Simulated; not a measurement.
# ScAl2 with Si on a Al site: unfolded bands, part 2 of 2

How much of the parent's band structure survives the defect in ScAl2 with Si on a Al site?

DFT, PBEsol, plane-wave PAW, default files, scalar-relativistic.

So far. Step 2 (The host crystal): The run ends at a pressure of -1.03 GPa.

### Step 4. Effective bands

The supercell folds the bands of 4 small cells together. Projecting each state on the small cell's wave vectors undoes that and gives the initial-state part of what angle-resolved photoemission maps, without matrix elements.

File input.yaml:

```yaml
crystal:
  lattice:
    - [7.5553053698, 0.0, 0.0]
    - [0.0, 7.5553053698, 0.0]
    - [0.0, 0.0, 7.5553053698]
  atoms:
    - { symbol: Sc, position: [0.2487142021, 0.2487142021, 0.2517879503] }
    - { symbol: Sc, position: [0.7499604414, 0.7499604414, 0.2499604414] }
    - { symbol: Sc, position: [0.7517879503, 0.2487142021, 0.7487142021] }
    - { symbol: Sc, position: [0.2487142021, 0.7517879503, 0.7487142021] }
    - { symbol: Sc, position: [0.0012857979, 0.0012857979, -0.0017879503] }
    - { symbol: Sc, position: [0.5000395586, 0.5000395586, 3.95586e-05] }
    - { symbol: Sc, position: [0.4982120497, 0.0012857979, 0.5012857979] }
    - { symbol: Sc, position: [0.0012857979, 0.4982120497, 0.5012857979] }
    - { symbol: Al, position: [0.3744948109, 0.3744948109, 0.6254079772] }
    - { symbol: Al, position: [0.8755051891, 0.8755051891, 0.6245920228] }
    - { symbol: Al, position: [0.8756999873, 0.3743000127, 0.125] }
    - { symbol: Al, position: [0.3743000127, 0.8756999873, 0.125] }
    - { symbol: Al, position: [0.3743000127, 0.625, 0.3756999873] }
    - { symbol: Al, position: [0.8755051891, 0.1245920228, 0.3755051891] }
    - { symbol: Al, position: [0.8756999873, 0.625, 0.8743000127] }
    - { symbol: Al, position: [0.3744948109, 0.1254079772, 0.8744948109] }
    - { symbol: Al, position: [0.625, 0.3743000127, 0.3756999873] }
    - { symbol: Al, position: [0.1245920228, 0.8755051891, 0.3755051891] }
    - { symbol: Al, position: [0.1254079772, 0.3744948109, 0.8744948109] }
    - { symbol: Al, position: [0.625, 0.8756999873, 0.8743000127] }
    - { symbol: Al, position: [0.625, 0.625, 0.625] }
    - { symbol: Si, position: [0.125, 0.125, 0.625] }
    - { symbol: Al, position: [0.125, 0.625, 0.125] }
    - { symbol: Al, position: [0.625, 0.125, 0.125] }
kpoints:
  mp_grid: { grid: [4, 4, 4] }
scf:
  occupations: { method: fermi_dirac, width: 0.05 }
  n_extra_bands: 25
hamiltonian:
  xc: pbesol
  pseudopotentials: { kind: paw }
output:
  forces: true
  stress: true
  dos:
    projected:
      site_lists:
        Sc1: [0, 2, 3, 4, 6, 7]
        Sc2: [1, 5]
        Al9: [8, 9, 13, 15, 17, 18]
        Al11: [10, 11, 12, 14, 16, 19]
        Al21: [20, 22, 23]
        Si22: [21]
    de: 0.05
    e_range: [-30, 12]
    method: { smearing: { sigma: 0.1, scheme: gaussian } }
  eigenstates:
    kpoints:
      - [0.0, 0.0, 0.0]
      - [0.0, 0.1, 0.0]
      - [0.0, 0.2, 0.0]
      - [0.0, 0.3, 0.0]
      - [0.0, 0.4, 0.0]
      - [0.0, 0.5, 0.0]
      # [... 32 more points ...]
      - [0.25, 0.0, 0.0]
      - [0.125, 0.0, 0.0]
    e_range: [-9.0, 4.0]
    unfold: { supercell_matrix: [[-1, 1, 1], [1, -1, 1], [1, 1, -1]] }
```

On the command line:

```
$ dft run input.yaml --threads 2 --pin off --max-ram 6144MiB --backend cpu --events-out ev --progress --plain --runs-dir out
```

Numbers of over 12 decimals in the logs are rounded to 6 here.

The program printed:

```text
[...]
Crystal: 24 atoms, lattice volume = 431.277 Å³
Basis set: ecut = 420 eV, 8385 PW (Γ), exchange–correlation on 108×108×108 points (8 copies of the dense FFT grid, shifted against one another)
Bands: 94, of which v1, the nominal top of the filled ones, is band 69 counted from 1 (68 counted from 0)
Symmetry: 12 space group operations
[...]
k-points: 13 of 64
[...]
SCF iter   1: F=—  HF=-25392.693777 eV  |F-HF|=—  |Δ(HF+E_count)|=         —  Δρ=3.14e-3  dr2=4.52e-2  ethr=1.77e-3  ⟨swp⟩=6.6  Hψ=5684  notcnv=0  defer=4
[...]
SCF iter   6: F=-25392.686313 eV  HF=-25392.686313 eV  |F-HF|=2.84e-8  |Δ(HF+E_count)|=   1.44e-7  Δρ=3.11e-6  dr2=4.91e-8  ethr=7.30e-11  ⟨swp⟩=12.0  Hψ=5316  notcnv=0
SCF 1 converged in 6 iterations: F = -25392.686313 eV  dr2 = 4.91e-8
[...]
NSCF: frozen V_eff on 40 k-points
SCF converged after 6 iterations
Free energy (F): -25392.686313 eV
[...]
Internal energy: -25392.564357 eV  (E = F + TS)
E sigma→0 (E₀):  -25392.625335 eV
Entropy (-TS):   -0.121956 eV (-5.081 meV/atom)
Fermi energy:    9.021446 eV
[...]
--- Forces (eV/Å), atoms counted from 1 ---
  atom   1  Sc     0.00066130     0.00066130    -0.00132238
  atom   2  Sc     0.00074109     0.00074109     0.00074109
  atom   3  Sc    -0.00132238     0.00066130     0.00066130
  atom   4  Sc     0.00066130    -0.00132238     0.00066130
  atom   5  Sc    -0.00066130    -0.00066130     0.00132238
  atom   6  Sc    -0.00074109    -0.00074109    -0.00074109
  atom   7  Sc     0.00132238    -0.00066130    -0.00066130
  atom   8  Sc    -0.00066130     0.00132238    -0.00066130
  atom   9  Al    -0.00149807    -0.00149807     0.00005826
  atom  10  Al     0.00149807     0.00149807    -0.00005826
  atom  11  Al     0.00274849    -0.00274849     0.00000000
  atom  12  Al    -0.00274849     0.00274849    -0.00000000
  atom  13  Al    -0.00274849     0.00000000     0.00274849
  atom  14  Al     0.00149807    -0.00005826     0.00149807
  atom  15  Al     0.00274849     0.00000000    -0.00274849
  atom  16  Al    -0.00149807     0.00005826    -0.00149807
  atom  17  Al     0.00000000    -0.00274849     0.00274849
  atom  18  Al    -0.00005826     0.00149807     0.00149807
  atom  19  Al     0.00005826    -0.00149807    -0.00149807
  atom  20  Al     0.00000000     0.00274849    -0.00274849
  atom  21  Al     0.00000000     0.00000000     0.00000000
  atom  22  Si     0.00000000    -0.00000000     0.00000000
  atom  23  Al     0.00000000    -0.00000000     0.00000000
  atom  24  Al     0.00000000    -0.00000000    -0.00000000
  max |Σ_I F_I| component: 8.67e-19 eV/Å
--- Stress (GPa, compression-positive) ---
       -2.041537      -0.015881      -0.015881
       -0.015881      -2.041537      -0.015881
       -0.015881      -0.015881      -2.041537
  P = ⅓ Tr σ = -2.0415 GPa (-20.415 kbar)
--- Band table (eV; the first three rows and the last of 13) ---
  k-point 0: bands = [... 65 lower, 9.2765, 9.2806, 9.4348, 9.6489, 9.6595, 9.6595, 9.6737, 9.6737, ... 21 higher]
  k-point 1: bands = [... 65 lower, 8.8619, 9.2140, 9.2547, 9.3613, 9.4799, 9.4839, 9.4989, 9.8154, ... 21 higher]
  k-point 2: bands = [... 65 lower, 8.3701, 8.4092, 8.4117, 9.3205, 9.4288, 9.4358, 9.4436, 10.0172, ... 21 higher]
  k-point 12: bands = [... 65 lower, 8.7638, 8.8512, 8.8560, 8.8560, 8.8566, 8.8722, 8.8722, 10.5174, ... 21 higher]
```

Wall time 2.6 min (2 threads of Arm Neoverse N1, shared host); peak memory 1.5 GiB; 5.2 min of CPU time.

This step gave:

| Property | Result |
| --- | --- |
| pressure | -2.042 GPa |
| zero of energy | Fermi level |
| share of occupied states in no projected shell | 0.0083 of the occupied states in the window |
| DOS at the Fermi level | 15.52 states/eV/cell |

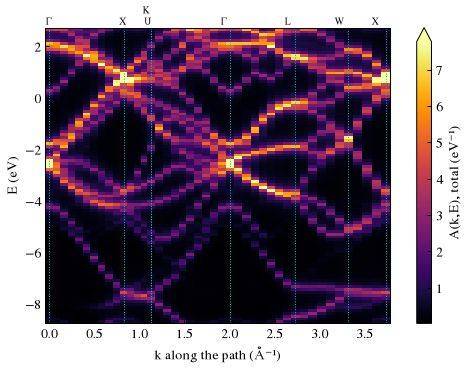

A(k,E), total over k along the path and E. Zero: Fermi level.

Peaks of A(k,E) at the labelled points: for each region the eleven nearest the zero at most, each over 6 % of that point's highest, less those above the energy where the solved bands run out; weight and spread sum the levels within three half widths or 0.3 eV, so near peaks share levels. Peaks of the spectral function, the first 40 of 55 rows:

```tsv
point	weight on	E (eV)	A (1/eV)	weight near the peak	rms spread of levels (eV)
Γ	total	-4.22	2.986	0.939	0.033
Γ	total	-2.62	11.5	5.812	0.102
Γ	total	-1.78	6.59	1.975	0
Γ	total	0.26	3.272	1.029	0.033
Γ	total	2.08	7.179	2.948	0.088
X	total	-8.58	0.958	0.28	0
X	total	-7.56	4.397	1.665	0.092
X	total	-4.76	1.268	0.313	0
X	total	-4.36	2.735	1.687	0.122
X	total	-4.12	3.78	1.687	0.122
X	total	-3.58	4.939	1.954	0.061
X	total	0.24	5.716	2.324	0.107
X	total	0.66	9.125	4.656	0.138
X	total	0.8	8.589	5.658	0.146
X	total	0.96	7.84	3.66	0.1
U	total	-2.56	0.302	0.044	0.09
U	total	-1.92	2.734	0.88	0.076
U	total	-1.4	0.637	0.187	0.165
U	total	-0.82	4.508	1.791	0.061
U	total	-0.1	3.427	1.175	0.091
U	total	0.68	4.661	1.977	0.072
U	total	0.76	4.702	1.977	0.072
U	total	1.14	4.106	2.02	0.125
U	total	1.38	3.904	2.007	0.121
U	total	2.02	3.292	0.995	0.03
U	total	2.68	0.707	0.241	0.108
K	total	-2.56	0.302	0.044	0.09
K	total	-1.92	2.734	0.88	0.076
K	total	-1.4	0.637	0.187	0.165
K	total	-0.82	4.508	1.791	0.061
K	total	-0.1	3.427	1.175	0.091
K	total	0.68	4.661	1.977	0.072
K	total	0.76	4.702	1.977	0.072
K	total	1.14	4.106	2.02	0.125
K	total	1.38	3.904	2.007	0.121
K	total	2.02	3.292	0.995	0.03
K	total	2.68	0.707	0.241	0.108
L	total	-8.46	3.17	0.99	0.001
L	total	-7.34	2.719	0.855	0.024
L	total	-3.92	4.337	2.928	0.127
```

The DOS has structure finer than the step of the table below, so its rows give means over 2.5 eV, whole bins alone (the curve runs from -29.8 to 2.42 eV). Peaks (eV: height): total -27.88: 180, 1.62: 28.8; Al 3p -2.67: 8.10, -1.77: 10.3, -0.78: 8.13, -0.38: 5.78; Sc 3d 0.42: 11.3, 1.23: 15.3, 1.62: 18.8, 2.33: 15.1; Al 3s -8.78: 2.51, -8.38: 3.48, -6.97: 2.21, -3.67: 2.91; Sc 4s -5.08: 1.12, 0.03: 1.47, 1.12: 1.30, 1.52: 1.63.

* holds the states left over by the projection beside any projected weight of its own. DOS against E, zero at the Fermi level; means over each step; 7 of 9 lines; values in states/eV/cell:

```tsv
E (eV)	total	Al 3p	Sc 3d	Al 3s	Sc 4s	Si 3p	Sc 4p*
-27.5	19.2	0.159	0.0178	0.0149	0.0154	0.00714	0
-25.0	0	0	0	0	0	0	0
-22.5	0	0	0	0	0	0	0
-20.0	0	0	0	0	0	0	0
-17.5	0	0	0	0	0	0	0
-15.0	0	0	0	0	0	0	0
-12.5	0	0	0	0	0	0	0
-10.0	1.32	0.344	0.0232	0.501	0.183	0.0133	0.0115
-7.5	4.35	1.97	0.230	1.67	0.193	0.155	0.0479
-5.0	6.11	3.25	0.501	1.41	0.402	0.360	0.0855
-2.5	10.2	5.93	2.16	0.995	0.407	0.512	0.188
0.0	13.9	3.55	8.00	0.750	0.619	0.211	0.676
```

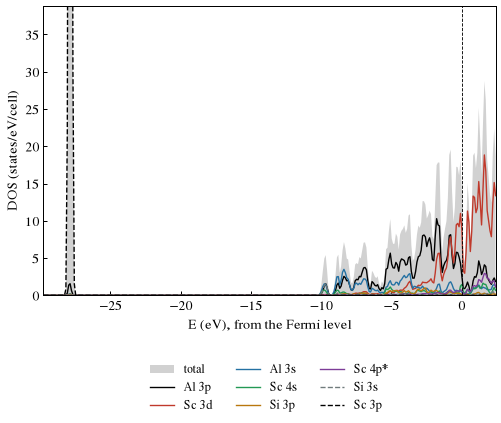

DOS against E. The peaks of deep states run off the scale.

Simulated valence spectra by photon energy, shown to 13 eV, since a deeper line would dwarf them at some energies; the 100 % can be that line's tail at the edge; this run's widths, added to any smearing of the DOS itself: Gaussian 0.15 eV, Lorentzian 0.1 eV plus 0.03 an eV of depth. The intensity by binding energy, zero at the Fermi level; values in % of the maximum within 13 eV:

```tsv
binding energy (eV)	21.2 eV	40.8 eV	100 eV	1486.7 eV	9251.7 eV
-1	1.16	1.19	1.31	2.47	1.56
0	58.9	58.5	58.0	44.3	32.5
1	58.3	60.1	63.1	77.8	61.4
2	29.5	32.3	37.0	51.5	36.1
3	18.7	21.6	26.9	68.3	63.6
4	16.0	18.9	24.2	97.3	98.3
5	8.64	11.4	16.5	80.5	87.6
6	3.65	4.69	6.57	33.1	33.5
7	6.83	8.90	12.6	70.2	73.8
8	4.29	5.74	8.40	63.5	69.2
9	2.61	3.60	5.55	54.3	63.3
10	1.59	2.35	3.74	42.6	51.1
11	0.217	0.294	0.586	6.25	5.13
12	-	0.150	0.393	4.49	2.66
```

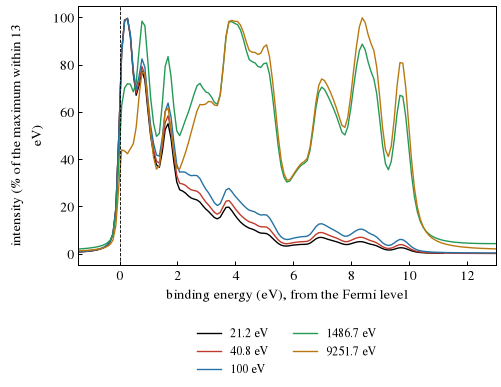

Intensity, plotted against binding energy.

Maxima picked by a test of local sharpness, so broad peaks and shoulders can be missing; peaks within 0.45 eV of a curve's cut are left out. Valence peaks, by row, the first 40 of 43 rows:

```tsv
photon energy (eV)	binding energy (eV)	height (% of the maximum within 13 eV)	main shell	its share (%)
21.2	8.3	5.142	Al 3s	48.31
21.2	6.95	6.956	Sc 3d	60.54
21.2	3.75	19.93	Sc 3d	80.36
21.2	1.65	55.58	Sc 3d	93.8
21.2	0.8	77.92	Sc 3d	95.35
21.2	0.25	100	Sc 3d	97.81
40.8	8.3	6.994	Al 3s	47.73
40.8	6.95	9.04	Sc 3d	45.21
40.8	3.75	22.73	Sc 3d	68.39
40.8	1.65	58.86	Sc 3d	85.96
40.8	0.8	79.89	Sc 3d	90.25
40.8	0.25	100	Sc 3d	94.92
100	27.85	200.6	Sc 3p	99.61
100	9.7	6.143	Si 3s	34.27
100	8.35	10.46	Al 3s	48.08
100	6.95	12.76	Al 3p	31.71
100	3.75	27.82	Sc 3d	52.94
100	2.2	34.75	Sc 3d	63.1
100	1.65	64.13	Sc 3d	74.75
100	0.8	83.25	Sc 3d	82.06
100	0.25	100	Sc 3d	89.94
1487	27.85	3264	Sc 3p	99.94
1487	9.7	68.02	Si 3s	46.29
1487	8.4	88.69	Al 3s	78.8
1487	7	70.55	Al 3s	72.86
1487	5.05	81.18	Al 3s	56.3
1487	3.8	98.59	Al 3s	71.9
1487	2.75	72.3	Al 3s	44.23
1487	1.65	84.22	Al 3s	41.26
1487	0.8	100	Al 3s	45.02
1487	0.35	72.41	Sc 3d	35.73
9252	27.85	994	Sc 3p	99.81
9252	9.7	82.19	Si 3s	47.97
9252	8.4	100	Al 3s	80.81
9252	7	74.1	Al 3s	80.21
9252	5.05	88.76	Al 3s	59.54
9252	4.05	98.39	Al 3s	81.32
9252	3.8	98.87	Al 3s	82.91
9252	3.1	64.62	Al 3s	61.18
9252	2.8	63.35	Al 3s	59.28
```

The intensity has structure finer than the step of the table below, so its rows give means over 2.5 eV, whole bins alone (the curve runs from -29.8 to 1.43 eV). Peaks (eV: height): Sc L-alpha -0.38: 99.7; Al K-beta -1.88: 99.9; Al L2,3 -8.38: 95.6, -3.98: 99.7, -0.78: 55.3; Si K-beta -2.77: 99.8; Si L2,3 -9.68: 99.1, -4.78: 24.8.

Shapes are the site's partial DOS without matrix elements, which overweights lines from ligand s bands. Table of intensity by emission energy less the core level's binding energy, zero at the Fermi level; means over each step; values in % of the unpolarised maximum:

```tsv
emission energy less the core level's binding energy (eV)	Sc L-alpha	Al K-beta	Al L2,3	Si K-beta	Si L2,3
-27.5	0.209	1.74	0.528	0.896	0.0826
-25.0	0.0341	0.280	0.0765	0.200	0.0334
-22.5	0.0269	0.185	0.0695	0.168	0.0426
-20.0	0.0321	0.212	0.0930	0.208	0.0636
-17.5	0.0430	0.292	0.144	0.292	0.108
-15.0	0.0637	0.466	0.268	0.462	0.230
-12.5	0.113	0.989	0.763	0.903	0.917
-10.0	0.611	7.50	23.4	4.98	38.5
-7.5	3.44	28.1	68.0	25.0	14.9
-5.0	8.05	49.1	60.6	57.5	17.3
-2.5	32.6	86.2	44.9	81.5	7.60
0.0	49.2	42.0	20.7	26.1	5.23
```

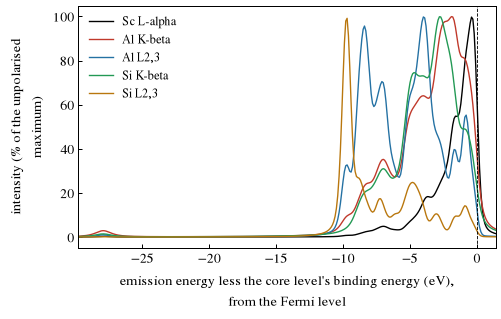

Intensity against emission energy less the core level's binding energy.

Shapes are the site's partial DOS without matrix elements, which overweights lines from ligand s bands. Emission peaks, by row:

```tsv
line	energy (eV)	height (%)
Sc L-alpha	-0.35	100
Al K-beta	-7	35.23
Al K-beta	-4	64.04
Al K-beta	-1.85	100
Al L2,3	-9.7	32.85
Al L2,3	-8.4	95.7
Al L2,3	-7.05	70.58
Al L2,3	-3.95	100
Al L2,3	-1.65	39.97
Al L2,3	-0.8	55.58
Si K-beta	-6.95	31
Si K-beta	-4.65	74.55
Si K-beta	-2.75	100
Si L2,3	-9.7	100
Si L2,3	-7.2	17.51
Si L2,3	-4.8	24.79
Si L2,3	-3	10.57
Si L2,3	-0.85	14.27
```

Table of broadened DOS, unweighted empty DOS by E, zero at the Fermi level; read off at these points:

```tsv
E (eV)	broadened DOS, unweighted empty DOS (states/eV/cell)
-0.93	1.1e-4
-0.72	0.00442
-0.62	0.0208
-0.42	0.249
-0.33	0.637
-0.12	2.42
-0.03	3.75
0.07	5.20
0.17	6.66
0.38	9.46
0.47	10.7
0.68	13.1
0.78	14.7
0.97	17.8
1.18	20.1
1.27	20.8
1.48	22.0
1.57	22.2
1.77	20.7
```

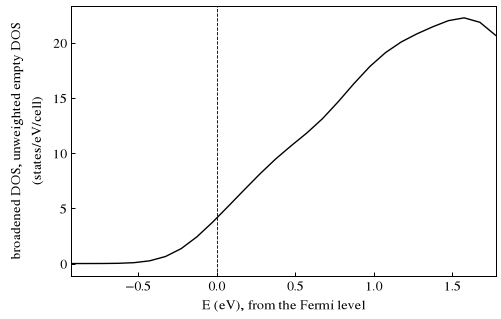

Broadened DOS, unweighted empty DOS against E.

Recipe: projected DOS times atomic cross section and asymmetry factor (linear light, 30° from the polarisation), occupied states only, Fermi edge at 20 K, a Lorentzian width of 0.1 eV growing by 0.03 eV per eV of binding energy, and a resolution of 0.15 eV. Curves are cut 10 eV under the photon energy, above any shell that the free atom's threshold puts out of reach, or at the lower edge of the window: 11.2 eV at 21.2 eV, 26.8 eV at 40.8 eV, 29.8 eV at 100 eV, 29.8 eV at 1486.7 eV and 29.8 eV at 9251.7 eV. A star in tables and legends marks shells that hold the states left over by the projection (0.8 % of the filled ones), a stand-in for orbitals that the files don't project on. Matrix elements of the solid and inelastic losses aren't modelled, nor non-dipole terms, which matter above 3 keV.

Share of each shell in the spectrum's area (%), by photon energy:

```tsv
shell	21.2 eV	40.8 eV	100 eV	1486.7 eV	9251.7 eV
Al 3s	6.6	8.2	5.0	7.2	21.4
Al 3p	3.2	11.1	9.4	1.6	0.6
Sc 4s	1.0	0.9	0.6	1.2	5.9
Sc 3p	0.0	0.0	52.2	87.5	68.3
Sc 3d	87.5	77.7	30.6	0.9	0.1
Si 3s	0.5	1.0	0.7	1.1	3.5
```

States with weight above 0.08 nearest the zero at Γ of the zone, within the window kept, -8.9 to 2.7 eV (levels that the program groups as degenerate share a row):

```tsv
E (eV)	weight, total
-4.22	0.89
-3.62	0.10
-2.73	0.91
-2.63	1.92
-2.57	0.99
-2.45	2.00
-1.77	1.98
0.26	0.99
1.89	0.95
2.08	1.99
```

States with weight above 0.08 nearest the zero at X of the zone, within the window kept, -8.9 to 2.7 eV (levels that the program groups as degenerate share a row):

```tsv
E (eV)	weight, total
0.07	0.66
0.24	0.33
0.24	0.67
0.26	0.33
0.41	0.33
0.63	0.33
0.64	0.67
0.65	0.67
0.66	0.33
0.74	0.33
```

States with weight above 0.08 nearest the zero at U of the zone, within the window kept, -8.9 to 2.7 eV (levels that the program groups as degenerate share a row):

```tsv
E (eV)	weight, total
-0.84	0.90
-0.78	0.24
-0.71	0.66
-0.36	0.12
-0.15	0.14
-0.09	0.85
0.66	0.98
0.79	0.96
1.14	0.97
1.38	0.98
```

States with weight above 0.08 nearest the zero at K of the zone, within the window kept, -8.9 to 2.7 eV (levels that the program groups as degenerate share a row):

```tsv
E (eV)	weight, total
-0.84	0.90
-0.78	0.24
-0.71	0.66
-0.36	0.12
-0.15	0.14
-0.09	0.85
0.66	0.98
0.79	0.96
1.14	0.97
1.38	0.98
```

The largest force component on a free atom is 0.003 eV/Å, so the atoms are at rest for these settings too. At the Fermi level the DOS is 15.52 states/eV a cell, and on the broadened curves Sc 3d holds 62 % of the total there.

### Step 5. What came out

| Item | Value |
| --- | --- |
| least gap of the main run, on its meshes and path | under 0.05 eV or none |
| weight of the stored levels near the edges (6 eV each way at most) held by levels of under half a state | 22 %, in 17.2 levels a point |
| strongest listed peak within 13 eV of the zero, at 1486.7 eV | 0.8 eV binding, led by Al 3s |
| strongest listed peak within 13 eV of the zero, at 21.2 eV | 0.2 eV binding, mostly Sc 3d |
| Sc 3d centre of the filled part | -1.75 eV (2.0 states an atom) |

In words: In ScAl2 with Si on a Al site, 63 % of the unfolded weight of the stored levels near the edges (6 eV each way at most) lies in levels of weight 0.8 or more, which follow one band of the small cell, and 22 % in levels under 0.5 (counting the strongest levels, 40 or so a point); close or degenerate levels can share a band's weight without a visible splitting, and the cell has no clear gap on its mesh. At 21.2 eV the valence spectrum has its highest listed peaks within 10.8 eV at 0.2 eV (Sc 3d), 0.8 eV (Sc 3d) and 1.6 eV (Sc 3d). At 1486.7 eV the valence spectrum has its highest listed peaks within 13 eV at 0.8 eV (mixed, Al 3s leading), 1.6 eV (mixed, Al 3s leading), 3.8 eV (Al 3s), 5.0 eV (Al 3s) and 8.4 eV (Al 3s), and the deeper Sc 3p line at 27.9 eV is higher still (without the spin–orbit splitting that a measurement shows). The shell named is the one with most of the intensity, cross sections included, not always the one with most states there. In the main run, from 1486.7 eV towards hard X-rays the Al 3s share grows by 14 points, as its cross section falls more slowly with photon energy than those of the shells it gains on. The structure comes from a computed Materials Project entry, not from a measurement. Point labels of the unfolded spectra are those of the small cell's ideal zone; band tables of other cells use their own zones, and a strained cell shifts the points a little. One cell of 24 atoms and one direction of each star were sampled; over many such cells the split levels would merge into broadened bands.

[Logs are printed without paths, hosts, clocks, repeated set-up lines and the standing remarks that a program may print on its own settings, such as how far it seeks lower states.]

[Hosts, paths, dates, database ids (printed as entryN), source tags and the programs' standing remarks are cut or masked in the printed files.]

[Maps of the electrostatic potential energy from the program leave out the sawtooth potential of an applied field or a dipole correction, so their vacuum need not be flat; work functions include it.]
